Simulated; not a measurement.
# Single-point calculation, with input and output: Bi2Pd

- system: Bi2Pd (I4/mmm, 3 atoms in the cell)
- method: DFT LDA, scalar-relativistic, plane waves, PAW, no spin polarisation

The structure derives from an entry of the Crystallography Open Database. Figures and captions count atoms from 1; the log counts them from 0 in places.

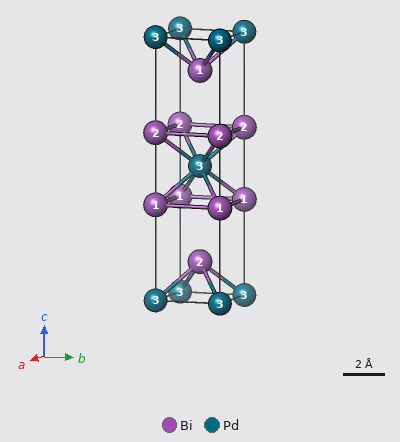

The input geometry (ball-and-stick view of the cell 2 times as large as that of the calculation, set on its symmetry axes, seen slightly off an axis; atoms are numbered from 1 in the order of the input). An atom can appear more than once, as a periodic image.

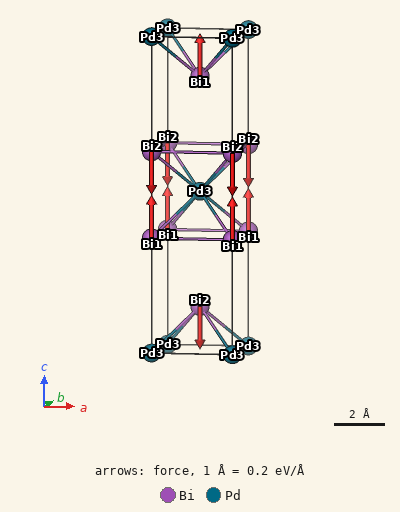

Forces on the atoms as red arrows (ball-and-stick view of the cell 2 times as large as that of the calculation, set on its symmetry axes, seen slightly off an axis; atoms are numbered from 1 in the order of the input). The largest act on Bi1, Bi2 (0.36 eV/Å). The geometry is not a stationary point of this energy.

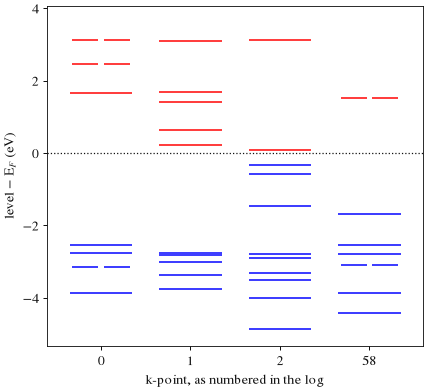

Kohn–Sham levels near the Fermi level (dotted) at the few k-points that the log prints; levels within 0.02 eV of each other stand side by side. The system is metallic on the full mesh.

The input that produced these results follows, with the program's output.

**The input**
```yaml
crystal:
  lattice:
    - [-1.681, 1.681, 6.4915]
    - [1.681, -1.681, 6.4915]
    - [1.681, 1.681, -6.4915]
  atoms:
    - { symbol: Bi, position: [0.363, 0.363, 0.0] }
    - { symbol: Bi, position: [0.637, 0.637, 0.0] }
    - { symbol: Pd, position: [0.0, 0.0, 0.0] }
basis:
  ecutwfc: 420
kpoints:
  mp_grid: { grid: [8, 8, 8] }
hamiltonian:
  xc: lda
scf:
  occupations: { method: gaussian, width: 0.1 }
output:
  forces: true
  stress: true
  eigenvalues: true
```

Launched with:
```bash
dft run input.yaml --threads 1 --pin off --max-ram 3072MiB --backend cpu --events-out ev --progress --plain --runs-dir out
```

**Output**
```
basis.fft_grid_basis auto: the FFT boxes are laid along the combinations [[1, 0, 1], [0, 1, 1], [0, 0, 1]] of the cell's own vectors, 3.362, 3.362 and 6.913 Å long. The dense box has 24×24×48 points. Along the cell's own vectors, as sized, it would have 48×48×48, 4.00 times as many. Of the 16 symmetry operations that the crystal satisfies within crystal.symmetry.tolerance (time reversal apart; of a slab, those that keep its plane) the dense box along the cell's own vectors carries 16, and the one as laid loses 12 of those. basis.fft_grid_basis: typed keeps the cell's own vectors: state it where this run's energies or levels are differenced outside the engine with another run's, or held beside a run that keeps those vectors.
Engine: dft, x86_64-unknown-linux-gnu
Pseudopotentials: kind: paw
Pseudopotential: Bi, paw, valence charge 15, recommended cutoff 420 eV (normal), Bi.paw
Pseudopotential: Pd, paw, valence charge 18, recommended cutoff 420 eV (normal), Pd.paw
Functional definition: SPW92
  exchange = slater_x
  correlation = pw_c
Crystal: 3 atoms, lattice volume = 73.374 Å³
Basis set: ecut = 420 eV, 1425 PW (Γ), FFT grids on a1+a3, a2+a3, a3
Bands: 29, of which v1, the nominal top of the filled ones, is band 24 counted from 1 (23 counted from 0)
Symmetry: 16 space group operations
Space group: I4/mmm (ITA 139), of the structure as read, at distance tolerance 4.2e-5 Å
k-points: 59 of 512
Non-local potential: Bi, projectors of the file, l = 0: 2, l = 1: 2, l = 2: 2, l = 3: 2
Non-local potential: Pd, projectors of the file, l = 0: 2, l = 1: 2, l = 2: 2, l = 3: 1
PAW form: soft (Blöchl's): semilocal exchange-correlation on the pseudo side does not see the compensation charge
PAW frozen core: Bi, regenerated for the run's functional, and the local potential with it (the file was generated under x = pbe(κ = 0.804, μ = 0.2195149727645171), c = pbe(β = 0.06672455060314922))
PAW frozen core: Pd, regenerated for the run's functional, and the local potential with it (the file was generated under x = pbe(κ = 0.804, μ = 0.2195149727645171), c = pbe(β = 0.06672455060314922))
PAW one-centre angular grid: Bi, 590 points (default); XC on 64 Gauss nodes
PAW one-centre angular grid: Pd, 590 points (default); XC on 64 Gauss nodes
Initial density: superposition of atomic densities (neutral atoms: chi_scale 0, normalization atom), corrected by the library's trained network
Initial wavefunctions: pseudopotential atomic-orbital guess
Functional: x = slater, c = lda
SCF iter   1: F=—  HF=-31016.954468 eV  |F-HF|=—  |Δ(HF+E_count)|=         —  Δρ=9.76e-3  dr2=8.79e-2  ethr=1.77e-3  ⟨swp⟩=6.4  Hψ=6977  notcnv=0
preconditioner: auto → Kerker (q_TF=auto, 2.542 Å⁻¹)  [metal: Δε(μ)=0.013 eV  Ē_g=17.190 eV  σ=0.100 eV  W_gap=0.07  n_scr=20 (ndim 8)  ℏωp=27.4 eV  f_vac=0.000  D(μ)=0.80/eV (n_scr^D=2)]
SCF iter   2: F=—  HF=-31016.944260 eV  |F-HF|=—  |Δ(HF+E_count)|=   1.02e-2  Δρ=4.01e-3  dr2=1.53e-2  ethr=1.83e-4  ⟨swp⟩=1.0  Hψ=2184  notcnv=0
SCF iter   3: F=—  HF=-31016.941878 eV  |F-HF|=—  |Δ(HF+E_count)|=   2.38e-3  Δρ=9.38e-4  dr2=1.04e-3  ethr=3.18e-5  ⟨swp⟩=2.0  Hψ=1840  notcnv=0
SCF iter   4: F=—  HF=-31016.941678 eV  |F-HF|=—  |Δ(HF+E_count)|=   2.00e-4  Δρ=1.98e-4  dr2=4.13e-5  ethr=2.17e-6  ⟨swp⟩=2.0  Hψ=2207  notcnv=0
SCF iter   5: F=—  HF=-31016.941654 eV  |F-HF|=—  |Δ(HF+E_count)|=   2.43e-5  Δρ=4.55e-5  dr2=1.92e-6  ethr=8.61e-8  ⟨swp⟩=2.7  Hψ=2762  notcnv=0
SCF iter   6: F=—  HF=-31016.941653 eV  |F-HF|=—  |Δ(HF+E_count)|=   2.90e-7  Δρ=9.25e-6  dr2=1.05e-7  ethr=4.00e-9  ⟨swp⟩=2.1  Hψ=2298  notcnv=0
SCF iter   7: F=-31016.941653 eV  HF=-31016.941653 eV  |F-HF|=1.12e-8  |Δ(HF+E_count)|=   8.54e-9  Δρ=3.22e-6  dr2=1.42e-8  ethr=2.08e-10  ⟨swp⟩=7.1  Hψ=7588  notcnv=0
SCF 1 converged in 7 iterations: F = -31016.941653 eV  dr2 = 1.42e-8
  greatest PAW one-centre occupation: 0.998 electrons in one spin orbital (limit 2), on the Pd atom at site 2 (counted from 0), in its partial waves of l = 0
SCF converged after 7 iterations
Free energy (F): -31016.941653 eV
Harris-Foulkes:  -31016.941653 eV  (|F-HF|=1.12e-8)
Internal energy: -31016.937166 eV  (E = F + TS)
E sigma→0 (E₀):  -31016.939410 eV
Entropy (-TS):   -0.004488 eV (-1.496 meV/atom)
Fermi energy:    14.055473 eV
--- Per-component energies (eV) ---
  E_band       = -350.664510
  E_kinetic    = 1122.395424
  E_local      = -5481.038149  (includes V_loc(G=0)·N_el)
  E_nonlocal   = 1351.761647
  E_hartree    = 2035.065177
  E_xc         = -469.984674
  E_vxc        = -502.297667  (∫ρ·V_xc dr)
  E_paw        = -24329.451444  (= ΣΔE_a)
  E_vpaw       = -911.608975  (= ΣTr[D̂ρ^β])
  E_aug_tail   = -0.000863  (compensation charges beyond the density's cutoff)
  E_ewald      = -5246.355248
  E_core_change = 0.670964  (= ΣΔE_core)
  E_smearing   = -0.004488  (= −TS)
  E_closure    = 0.000000  (closes the sum)
  Σ components = -31016.941653   (vs F -31016.941653, Δ=0.00e0)
--- Forces (eV/Å), atoms counted from 1 ---
  atom   1  Bi     0.00000000     0.00000000     0.35758671
  atom   2  Bi     0.00000000     0.00000000    -0.35758671
  atom   3  Pd     0.00000000     0.00000000     0.00000000
  max |Σ_I F_I| component: 1.67e-16 eV/Å
--- Stress (GPa, compression-positive) ---
       -3.506820      -0.000000       0.000000
       -0.000000      -3.506820       0.000000
        0.000000       0.000000      -3.222573
  P = ⅓ Tr σ = -3.4121 GPa (-34.121 kbar)
--- Band table (eV; the first three rows and the last of 59) ---
  k-point 0: bands = ["-70.4431", "-36.2545", "-36.2433", "-36.2433", "-9.0892", "-9.0799", "-9.0031", "-8.9481", "-8.8909", "-8.8909", "-8.8700", "-8.8700", "-8.8490", "-8.8375", "0.4314", "2.3087", "7.7903", "10.1951", "10.9101", "10.9101", "11.2796", "11.5112", "15.6987", "16.5189", "16.5189", "17.1807", "17.1807", "18.5686", "20.1361"]
  k-point 1: bands = ["-70.4428", "-36.2539", "-36.2463", "-36.2462", "-9.0426", "-9.0345", "-8.9859", "-8.9297", "-8.9019", "-8.8910", "-8.8909", "-8.8780", "-8.8655", "-8.8571", "0.8173", "2.5707", "8.2538", "10.2952", "10.6839", "11.0346", "11.2246", "11.2886", "14.2808", "14.6801", "15.4594", "15.7259", "17.1611", "20.6973", "22.4568"]
  k-point 2: bands = ["-70.4421", "-36.2536", "-36.2534", "-36.2525", "-8.9534", "-8.9325", "-8.9309", "-8.9246", "-8.9242", "-8.9194", "-8.9066", "-8.8947", "-8.8927", "-8.8738", "1.8913", "3.3147", "9.1963", "10.0374", "10.5572", "10.7503", "11.1606", "11.2528", "12.5856", "13.4868", "13.7214", "14.1249", "17.1890", "19.7488", "21.8318"]
  k-point 58: bands = ["-70.4431", "-36.2545", "-36.2433", "-36.2433", "-9.0937", "-9.0755", "-9.0117", "-8.9385", "-8.9066", "-8.9066", "-8.8542", "-8.8542", "-8.8462", "-8.8403", "1.1274", "1.2225", "9.6219", "10.1951", "10.9484", "10.9484", "11.2592", "11.5113", "12.3727", "15.5790", "15.5790", "18.7075", "18.7075", "20.1066", "21.2085"]
```

**Results in brief**

| quantity | value |
| --- | --- |
| outcome | converged |
| space group (tolerance 0.01 Å) | I4/mmm (139) |
| electrons treated | 48 |
| free energy | −31016.9417 eV |
| Fermi energy | 14.055 eV |
| gap on the k-point mesh | none (metallic) |
| pressure | −3.41 GPa |
| largest force (length of the vector) | 0.358 eV/Å |
| hardware | 1 thread of Intel Xeon @ 2.90GHz (Ice Lake), 192 GiB of memory available, shared host |
| wall time | 5.8 s |
| peak memory | 0.4 GiB |

**Notes**

Spin–orbit coupling is left out, which matters for Bi.
